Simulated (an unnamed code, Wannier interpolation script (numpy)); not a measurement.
# MnS: Hall response at cheaper and tighter settings

Aim: repeat the whole chain for MnS with tighter settings, and see what each step buys.

Method: PBEsol with U = 4 eV on Mn, plane waves, spinors with spin–orbit coupling; Wannier interpolation on the unnamed code's states.

**1. The structure**

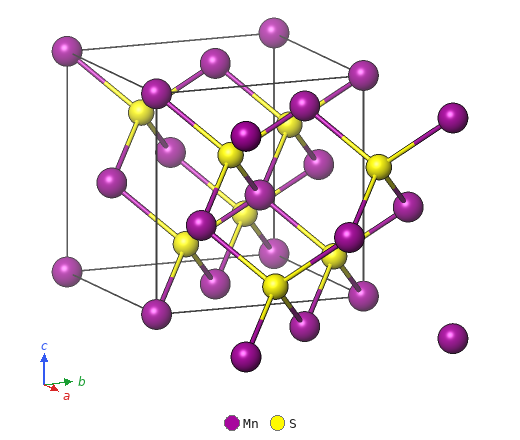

The starting structure, seen slightly off an axis (manganese purple, sulfur yellow). 2×1×1 cells are drawn. This picture shows the conventional cell, with its axes. Bonds to atoms that aren't drawn are left out. Some periodic images of atoms are drawn too.

The cell is taken from the Crystallography Open Database. 

**2. Self-consistent run, the unnamed code**

Anomalous and spin Hall currents need spin–orbit coupling here, so the states are spinors from the start. The run fixes the density and the energy scale for the windows of the Wannier step. With the coupling on, the direction of the moments lowers the symmetry and decides which components may be finite. A path through the zone is solved too, as a test for the model.

Starting order: parallel moments, majority spin along (0.00, 1.00, 0.00).

input.yaml

```yaml
crystal:
  lattice:
    - [0.0, 2.8, 2.8]
    - [2.8, 0.0, 2.8]
    - [2.8, 2.8, 0.0]
  atoms:
    - { symbol: Mn, position: [0.0, 0.0, 0.0], spin: 4.5, spin_axis: [0.0, 1.0, 0.0] }
    - { symbol: S, position: [0.25, 0.25, 0.25] }
kpoints:
  mp_grid: { grid: [5, 5, 5] }
  band_path:
    path:
      - [0.0, 0.0, 0.0]
      - [-0.5, -0.5, 0.0]
      - [-0.375, -0.375, 0.25]
      - [-0.375, 0.0, 0.375]
      - [0.0, 0.0, 0.0]
      - [0.0, 0.0, 0.5]
    npoints: 15
scf:
  occupations: { method: fermi_dirac, width: 0.05 }
  n_extra_bands: 9
  max_iter: 120
hamiltonian:
  xc: pbesol
  pseudopotentials: { kind: nc_fr }
  hubbard: { sites: [{ species: Mn, l: d, u_eff: 4.0 }] }
magnetization:
  noncollinear: true
  spin_orbit: true
basis:
  ecutwfc: 910.0
output:
  write_bands: true
  eigenvalues: true
checkpoint:
  write: ck
```

Started as:

```
$ dft run input.yaml --threads 2 --pin off --max-ram 5120MiB --backend cpu --events-out ev --progress --plain --runs-dir out
```

Numbers of over 12 decimals in the logs are rounded to 6 here.

What it wrote:

```text
Warning: basis.ecutwfc = 910 eV is below the records' recommended 1306.14654 eV, and the density's cutoff is lower with it unless basis.ecutrho_ratio is high enough to keep the records' density cutoff: compare with a run at a higher cutoff
scf.n_extra_bands = 9 over 21 filled bands (N_el = 21.0): the run solves 30 bands
Engine: dft, aarch64-unknown-linux-gnu
Pseudopotentials: kind: nc_fr
[...]
k-point 0: bands = [... 17 lower, 4.6263, 7.0869, 7.1061, 7.1231, 8.2591, 9.2202, 9.9613, 9.9629, ... 5 higher]
  k-point 1: bands = [... 17 lower, 4.6083, 5.2293, 6.7301, 6.7515, 9.6290, 9.8757, 9.8933, 10.3116, ... 5 higher]
  k-point 2: bands = [... 17 lower, 4.5609, 4.5884, 6.1706, 6.1910, 9.7826, 9.9741, 9.9953, 10.2008, ... 5 higher]
  k-point 23: bands = [... 17 lower, 3.5889, 4.1095, 4.2324, 5.0071, 8.8966, 9.5696, 10.2339, 10.5349, ... 5 higher]
Occupation matrices written to <dir>
[key lines of the parts left out:]
SCF converged after 11 iterations
Magnetization: |M| = 4.9989 μB,  M = (-0.0000, +4.9989, +0.0000) μB
Free energy (F): -3259.040255 eV
Fermi energy:    7.710594 eV
```

Run time: 29 s. Hardware: 2 threads of Arm Neoverse V1, shared host; peak memory 0.77 GiB; 58 s of CPU time.

This step gave:

| Property | Result |
| --- | --- |
| Fermi energy | 7.711 eV |
| gap, the smaller of mesh and path | 1.136 eV |
| magnetization | 4.999 μB |

The run ends ferromagnetic, in the typed pattern.

The cutoff lies under the one recommended for these potentials, to save time; total energies need not be converged at it.

**3. Wannier functions**

Hall sums need up to millions of k-points, far too many to solve directly. Wannier functions carry the Hamiltonian from a coarse mesh to any point. States in the frozen window are kept exactly on the mesh, and the wide outer window gives the s and p orbitals states to project on.

Trial orbitals: Mn 4s, Mn 3d, S 3s and S 3p (20 spinor functions). The windows are counted from 7.69 eV, midway between the highest filled and the lowest empty state of the run before: outer to 10.3 eV above it, frozen to 2.6 eV.

input.yaml, the sections that differ from step 2:

```yaml
kpoints:
  mp_grid: { grid: [5, 5, 5] }
checkpoint:
  read: ck
  post_process_only: true
output:
  wannier:
    kmesh: [4, 4, 4]
    projections:
      - { species: Mn, l: s, shell: 4 }
      - { species: Mn, l: d, shell: 3 }
      - { species: S, l: s, shell: 3 }
      - { species: S, l: p, shell: 3 }
    seedname: w
    disentanglement:
      window: [-6.47, 17.97]
      frozen_window: [-6.47, 10.26]
      conv_tol: 1.0e-07
      mix: 1.0
    minimise: true
    conv_tol: 1.0e-05
    max_iter: 1500
    write_tb: true
    ahc: { kmesh: [16, 16, 16], sigma_tolerance_s_per_cm: 50.0 }
# crystal, scf, hamiltonian, magnetization, basis: as in step 2
```

What it wrote:

```text
[...]
davidson cushion auto → off  (block headroom 9 ≥ Hubbard manifold empty extent 5; pin scf.eigensolver.cushion to override)
Crystal: 2 atoms, lattice volume = 43.904 Å³
Basis set: ecut = 910 eV, 2733 PW (Γ)
Bands: 30, of which v1, the nominal top of the filled ones, is band 21 counted from 1 (20 counted from 0)
Symmetry: 4 space group operations + 4 with time reversal
[...]
WARN: <dir> 460 periodic images of 420 elements of H(R) lie 4.88e-4 to 1.95e-3 Å beyond their element's nearest image, near the 9.77e-4 Å window within which an element is shared among its images; whether they share it moves the interpolated H(k) by 1.4e-1 eV (Frobenius norm, root mean square over the Brillouin zone); at the model's own mesh points H(k) does not change
[key lines of the parts left out:]
Magnetization: |M| = 4.9989 μB,  M = (+0.0000, +4.9989, -0.0000) μB
Free energy (F): -3259.040255 eV
Fermi energy:    7.710594 eV
```

Elapsed: 2 min, on 2 threads; peak memory 0.82 GiB.

Read from the output:

```
gauge-invariant spread                         : 21.26 Å²
total spread                                   : 25.29 Å²
line searches of the spread                    : 640
subspace iterations                            : 21
mean miss of frozen states between mesh points : 0.006389 eV
```

The run warns that some states missed the solver's threshold; the test on the path below shows whether that reached the model.

**4. Sums over the zone**

Now the model is summed over the zone. Several meshes show the convergence; the finer ones use the symmetry of the state to skip equivalent points.

A script picks the subspace from the projections, lowers the spread by a short descent, and takes spin and orbital operators from the orthonormalised projections. Pairs of states closer than 0.02 eV are damped in the spin and orbital sums (the key broadening serves the optics alone). Meshes are rounded to multiples of the Wannier mesh, and the results are averaged over the point group, which imposes its zeros and equalities. The tops of the windows are set anew from the energies on the Wannier mesh. Vectors are given as (σ_yz, σ_zx, σ_xy). The axis is that of the majority spin, which the programs print as a positive magnetization (up less down electrons); the magnetic moment of electrons points against their spin, so papers that count along it give the other sign.

berry.in

```
seed = w
model = projections
fermi_energy = 7.69110
temperature = 300
threads = 2
moments = 0.000 4.237 0.000  0.000 0.190 -0.000
meshes = 20 20 20  44 44 44  64 64 64
reduce_mesh = true
outer_window = -6.47 16.02
frozen_window = -6.47 10.26
subspace_iterations = 15
spread_steps = 150
start = atomic
broadening = 0.2
plane = -0.5 -0.5 -0.0  1 0 0  0 1 0
plane_points = 61
tight_binding_limit = true
bands_file = bands.tsv
path = 0 0 0  -0.5 -0.5 0  -0.375 -0.375 0.25  -0.375 -0 0.375  0 0 0  0 0 0.5
check_window = 2.07
```

Started as:

```
$ python berry.py berry.in
```

What it wrote:

```text
Wannier interpolation of Berry-phase quantities

 bands 36, functions 20, k-points 64 (4 4 4), neighbours 8
 states in the outer window: 22 to 27; frozen: 15 to 18
 subspace: Omega_I = 22.2169 A^2 after 15 iterations; least singular value of the projections 8.11e-12; spread descent 150 steps; share on the trial orbitals 0.9752
 total spread 28.2705 A^2
   n      centre (A)                     spread (A^2)
   1   -0.0010    0.0004   -0.0005     3.5497
   2    0.0008   -0.0001    0.0012     4.1593
   3   -0.0003   -0.0006    0.0001     0.8984
   4    0.0003    0.0006   -0.0001     0.8975
   5    0.0003    0.0005    0.0001     0.9385
   6   -0.0005   -0.0005    0.0002     0.9386
[...]
sums are averaged over 8 operations of the point group (4 with time reversal)

 bands on the path within 2.07 eV of the Fermi level: miss against the run's own, r.m.s. 41.3 meV, largest 257 meV (397 levels)
 model ready after 4 s

 anomalous Hall conductivity at the Fermi level (S/cm)
   mesh            T = 0: yz          zx          xy    |  T: yz          zx          xy       seconds   points summed
   20   20   20          0.0         0.0         0.0  |         0.0         0.0         0.0       3.3      8000
   44   44   44          0.0        -0.2         0.0  |         0.0        -0.2         0.0       5.1     12864
   64   64   64          0.0        -0.2         0.0  |         0.0        -0.2         0.0      15.0     37696
 mesh 20 20 20: spin Hall z:xy x:yz y:zx      -3.1      -3.2      -0.6; orbital    -134.0    -133.1    -132.8; Nernst   0.000   0.000   0.000
 mesh 44 44 44: spin Hall z:xy x:yz y:zx      -3.2      -3.2      -0.5; orbital    -134.3    -133.7    -133.2; Nernst   0.000   0.000   0.000
 mesh 64 64 64: spin Hall z:xy x:yz y:zx      -3.2      -3.2      -0.6; orbital    -134.3    -133.6    -133.1; Nernst   0.000   0.000   0.000
 without the off-diagonal position elements, mesh 44 44 44, at T:         0.0         0.3         0.0
 largest part removed by the averaging on the shifted mesh 20 20 20 (noise of model and mesh): ahc 0, shc 1, ohc 2

 at the Fermi level, T = 300 K: states below 13.000, density of states 0.000 /eV a cell
[...]
plasma energies xx yy zz (eV):    0.000    0.000    0.000
 spin moment of the model (muB):    0.000    4.940    0.000
 orbital moment about the atoms (muB):   0.0000   0.0044   0.0000
 spin Hall conductivity ((hbar/e) S/cm); rows current, columns field
   x         0.0        0.0        0.0
             0.0        0.0       -3.2
             0.0        3.2        0.0
   y         0.0        0.0        0.6
             0.0        0.0        0.0
            -0.6        0.0        0.0
   z         0.0       -3.2        0.0
             3.2        0.0        0.0
             0.0        0.0        0.0
 orbital (atom-centred) Hall conductivity ((hbar/e) S/cm); rows current, columns field
   x         0.0        0.0        0.0
             0.0        0.0     -133.6
             0.0      134.3        0.0
   y         0.0        0.0      133.1
             0.0        0.0        0.0
          -133.1        0.0        0.0
   z         0.0     -134.3        0.0
           133.6        0.0        0.0
             0.0        0.0        0.0
[...]
curvature map on 61 x 61 points: largest |Omega| x y z (A^2)        0.6        0.5        0.2

 done after 32 s
```

It took 33 s on 2 threads; peak memory 0.14 GiB.

The model follows the run's bands within 2.07 eV of the Fermi energy to 41 meV r.m.s. and 257 meV at worst, inside the 50 and 400 meV that were set as limits.

On the meshes from coarse to fine the Hall conductivity along the spin axis at 300 K reads 0, 0 and 0 S/cm. The value is small.

On the meshes from coarse to fine the spin Hall component y:zx at 300 K reads -1, 0 and -1 (hbar/e) S/cm. The value is small.

T = 300 K, mesh [64, 64, 64]. Anomalous Hall conductivity, zx against shift of the Fermi energy, zero at the neutral filling:

```csv
shift of the Fermi energy (eV),"anomalous Hall conductivity, zx (S/cm)"
-1.4,19.1
-1.2,38.5
-1.0,35.4
-0.8,18.8
-0.6,-19.0
-0.4,-0.2
-0.2,-0.2
0.0,-0.2
0.2,-0.2
0.4,-0.2
0.6,-0.2
0.8,-1.7
1.0,-8.8
1.2,-21.9
1.4,-39.8
```

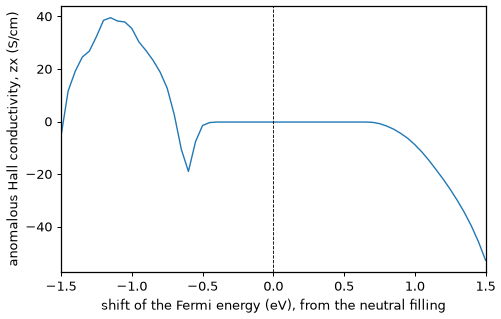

Anomalous Hall conductivity, zx, plotted against shift of the Fermi energy.

T = 300 K, mesh [64, 64, 64]. Table of spin Hall conductivity, y:zx by shift of the Fermi energy, zero at the neutral filling:

```csv
shift of the Fermi energy (eV),"spin Hall conductivity, y:zx ((hbar/e) S/cm)"
-1.4,-6.40
-1.2,-12.8
-1.0,-8.7
-0.8,-0.2
-0.6,7.70
-0.4,-0.5
-0.2,-0.6
0.0,-0.6
0.2,-0.6
0.4,-0.6
0.6,-0.5
0.8,-1
1.0,-3.9
1.2,-9.10
1.4,-16.3
```

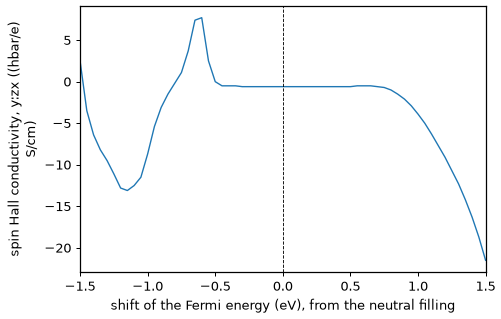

Spin Hall conductivity, y:zx, plotted against shift of the Fermi energy.

**5. The state with spin–orbit coupling, the unnamed code**

The chain is run anew with the cutoff, the self-consistent mesh and the top of the frozen window raised together, so their effects aren't told apart.

Starting order: parallel moments, majority spin along (0.00, 1.00, 0.00).

input.yaml, the sections that differ from step 3:

```yaml
kpoints:
  mp_grid: { grid: [7, 7, 7] }
  band_path:
    path:
      - [0.0, 0.0, 0.0]
      - [-0.5, -0.5, 0.0]
      - [-0.375, -0.375, 0.25]
      - [-0.375, 0.0, 0.375]
      - [0.0, 0.0, 0.0]
      - [0.0, 0.0, 0.5]
    npoints: 15
basis:
  ecutwfc: 1040.0
output:
  write_bands: true
  eigenvalues: true
checkpoint:
  write: ck
# crystal, scf, hamiltonian, magnetization: as in step 3
```

Started as:

```
$ dft run input.yaml --threads 2 --pin off --max-ram 5120MiB --backend cpu --events-out ev --progress --plain --runs-dir out
```

What it wrote:

```text
[...]
Crystal: 2 atoms, lattice volume = 43.904 Å³
Basis set: ecut = 1040 eV, 3383 PW (Γ)
Bands: 30, of which v1, the nominal top of the filled ones, is band 21 counted from 1 (20 counted from 0)
Symmetry: 4 space group operations + 4 with time reversal
[...]
k-points: 58 of 343 (time reversal used)
[...]
k-point 0: bands = [... 17 lower, 4.6236, 7.0752, 7.0943, 7.1111, 8.2612, 9.2198, 9.9538, 9.9554, ... 5 higher]
  k-point 1: bands = [... 17 lower, 4.6099, 5.9048, 6.8810, 6.9022, 9.2117, 9.8907, 9.9009, 9.9102, ... 5 higher]
  k-point 2: bands = [... 17 lower, 4.5711, 4.5969, 6.4523, 6.4734, 9.8647, 9.8855, 10.0406, 10.2278, ... 5 higher]
  k-point 57: bands = [... 17 lower, 3.3046, 3.8981, 4.1960, 4.8556, 8.7952, 9.5664, 10.1669, 10.5204, ... 5 higher]
Occupation matrices written to <dir>
[key lines of the parts left out:]
SCF converged after 11 iterations
Magnetization: |M| = 4.9989 μB,  M = (-0.0000, +4.9989, +0.0000) μB
Free energy (F): -3259.600041 eV
Fermi energy:    7.706326 eV
```

The job ended after 66 s (2 threads; peak memory 1 GiB).

This step gave:

| Quantity | Value |
| --- | --- |
| Fermi energy | 7.706 eV |
| gap, the smaller of mesh and path | 1.15 eV |
| magnetization | 4.999 μB |

The run ends ferromagnetic, in the typed pattern.

Against the run before, the free energy moves by -280 meV an atom.

**6. The Wannier set**

The Wannier step is made anew for this run.

Trial orbitals: Mn 4s, Mn 3d, S 3s and S 3p (20 spinor functions). The windows are counted from 7.69 eV, midway between the highest filled and the lowest empty state of the run before: outer to 10.3 eV above it, frozen to 3.2 eV.

input.yaml, the sections that differ from step 5:

```yaml
kpoints:
  mp_grid: { grid: [7, 7, 7] }
checkpoint:
  read: ck
  post_process_only: true
output:
  wannier:
    kmesh: [4, 4, 4]
    projections:
      - { species: Mn, l: s, shell: 4 }
      - { species: Mn, l: d, shell: 3 }
      - { species: S, l: s, shell: 3 }
      - { species: S, l: p, shell: 3 }
    seedname: w
    disentanglement:
      window: [-6.47, 17.98]
      frozen_window: [-6.47, 10.89]
      conv_tol: 1.0e-07
      mix: 1.0
    minimise: true
    conv_tol: 1.0e-05
    max_iter: 1500
    write_tb: true
    ahc: { kmesh: [16, 16, 16], sigma_tolerance_s_per_cm: 50.0 }
# crystal, scf, hamiltonian, magnetization, basis: as in step 5
```

What it wrote:

```text
[...]
Crystal: 2 atoms, lattice volume = 43.904 Å³
Basis set: ecut = 1040 eV, 3383 PW (Γ)
Bands: 30, of which v1, the nominal top of the filled ones, is band 21 counted from 1 (20 counted from 0)
Symmetry: 4 space group operations + 4 with time reversal
[...]
k-points: 58 of 343 (time reversal used)
Projection manifold: j_resolved (fully-relativistic pseudo-atomic orbitals)
[...]
--- Band table (eV; the first three rows and the last of 58) ---
  k-point 0: bands = [... 17 lower, 4.6236, 7.0752, 7.0943, 7.1111, 8.2612, 9.2198, 9.9538, 9.9554, ... 5 higher]
  k-point 1: bands = [... 17 lower, 4.6099, 5.9048, 6.8810, 6.9022, 9.2117, 9.8907, 9.9009, 9.9102, ... 5 higher]
  k-point 2: bands = [... 17 lower, 4.5711, 4.5969, 6.4523, 6.4734, 9.8647, 9.8855, 10.0406, 10.2278, ... 5 higher]
  k-point 57: bands = [... 17 lower, 3.3046, 3.8981, 4.1960, 4.8556, 8.7952, 9.5664, 10.1669, 10.5204, ... 5 higher]
[...]
[key lines of the parts left out:]
Magnetization: |M| = 4.9989 μB,  M = (+0.0000, +4.9989, +0.0000) μB
Free energy (F): -3259.600041 eV
Fermi energy:    7.706326 eV
```

Run time: 2.8 min. Hardware: 2 threads; peak memory 0.92 GiB; 5.4 min of CPU time.

Numbers from this step:

- gauge-invariant spread: 22.15 Å²
- total spread: 26.92 Å²
- line searches of the spread: 509
- subspace iterations: 53
- mean miss of frozen states between mesh points: 0.01098 eV

The run warns that some states missed the solver's threshold; the test on the path below shows whether that reached the model.

**7. Sums over the zone**

The script again builds its own model from the overlaps and sums it.

berry.in

```
seed = w
model = projections
fermi_energy = 7.68617
temperature = 300
threads = 2
moments = 0.000 4.242 0.000  0.000 0.188 -0.000
meshes = 20 20 20  44 44 44  64 64 64
reduce_mesh = true
outer_window = -6.47 16.00
frozen_window = -6.47 11.22
subspace_iterations = 15
spread_steps = 150
start = atomic
broadening = 0.1
plane = -0.5 -0.5 -0.0  1 0 0  0 1 0
plane_points = 61
tight_binding_limit = true
bands_file = bands.tsv
path = 0 0 0  -0.5 -0.5 0  -0.375 -0.375 0.25  -0.375 -0 0.375  0 0 0  0 0 0.5
check_window = 2.08
```

Started as:

```
$ python berry.py berry.in
```

What it wrote:

```text
Wannier interpolation of Berry-phase quantities

 bands 36, functions 20, k-points 64 (4 4 4), neighbours 8
 states in the outer window: 22 to 27; frozen: 17 to 19
 subspace: Omega_I = 23.7795 A^2 after 15 iterations; least singular value of the projections 2.53e-12; spread descent 150 steps; share on the trial orbitals 0.9537
 total spread 36.1439 A^2
   n      centre (A)                     spread (A^2)
   1    0.0014    0.0422   -0.0093     6.1939
   2    0.0012    0.0418   -0.0096     6.1948
   3    0.0000    0.0000    0.0001     0.8697
   4    0.0000    0.0000    0.0000     0.8695
   5    0.0001    0.0004   -0.0002     0.9539
   6    0.0000    0.0004   -0.0002     0.9539
[...]
sums are averaged over 8 operations of the point group (4 with time reversal)

 bands on the path within 2.08 eV of the Fermi level: miss against the run's own, r.m.s. 106.6 meV, largest 554 meV (409 levels)
 model ready after 4 s

 anomalous Hall conductivity at the Fermi level (S/cm)
   mesh            T = 0: yz          zx          xy    |  T: yz          zx          xy       seconds   points summed
   20   20   20          0.0         0.0         0.0  |         0.0         0.0         0.0       3.3      8000
   44   44   44          0.0        -1.8         0.0  |         0.0        -1.8         0.0       5.3     12864
   64   64   64          0.0        -1.6         0.0  |         0.0        -1.6         0.0      15.0     37696
 mesh 20 20 20: spin Hall z:xy x:yz y:zx      -2.5      -2.4      13.2; orbital    -134.0    -140.1    -141.4; Nernst   0.000   0.000   0.000
 mesh 44 44 44: spin Hall z:xy x:yz y:zx      -2.5      -2.4      13.1; orbital    -132.6    -140.0    -140.6; Nernst   0.000   0.000   0.000
 mesh 64 64 64: spin Hall z:xy x:yz y:zx      -2.5      -2.4      13.1; orbital    -132.6    -139.9    -140.6; Nernst   0.000   0.000   0.000
 without the off-diagonal position elements, mesh 44 44 44, at T:         0.0         1.1         0.0
 largest part removed by the averaging on the shifted mesh 20 20 20 (noise of model and mesh): ahc 0, shc 1, ohc 5

 at the Fermi level, T = 300 K: states below 13.000, density of states 0.000 /eV a cell
[...]
plasma energies xx yy zz (eV):    0.000    0.000    0.000
 spin moment of the model (muB):    0.000    4.943    0.000
 orbital moment about the atoms (muB):   0.0000   0.0048   0.0000
 spin Hall conductivity ((hbar/e) S/cm); rows current, columns field
   x         0.0        0.0        0.0
             0.0        0.0       -2.4
             0.0        2.5        0.0
   y         0.0        0.0      -13.1
             0.0        0.0        0.0
            13.1        0.0        0.0
   z         0.0       -2.5        0.0
             2.4        0.0        0.0
             0.0        0.0        0.0
 orbital (atom-centred) Hall conductivity ((hbar/e) S/cm); rows current, columns field
   x         0.0        0.0        0.0
             0.0        0.0     -139.9
             0.0      132.6        0.0
   y         0.0        0.0      140.6
             0.0        0.0        0.0
          -140.6        0.0        0.0
   z         0.0     -132.6        0.0
           139.9        0.0        0.0
             0.0        0.0        0.0
[...]
curvature map on 61 x 61 points: largest |Omega| x y z (A^2)        1.4        1.5        0.5

 done after 32 s
```

Elapsed: 33 s, on 2 threads; peak memory 0.14 GiB.

The model misses the run's bands near the Fermi energy by more than 50 meV r.m.s. or 400 meV, so its sums are not taken as properties.

This step gave:

| Property | Result |
| --- | --- |
| least singular value of the projections | 2.53e-12 |
| miss along the path near the Fermi energy, r.m.s. | 0.1066 eV |
| miss along the path near the Fermi energy, largest | 0.5538 eV |

(Continued in part 2 of 2.)

[Logs and program files are shortened in this print: banners, set-up blocks, solver, clock and traceback lines can be left out without a mark of their own.]

[Logs are printed without paths, hosts, clocks, repeated set-up lines and the standing remarks that a program may print on its own settings, such as how far it seeks lower states.]

[Hosts, paths, dates, database ids (printed as entryN), source tags and the programs' standing remarks are cut or masked in the printed files.]

[Where a cell is said to come from a database of computed structures, the database is the Materials Project.]

[Lattice constants of own cells that a recipe calls measured were typed without a cited source.]
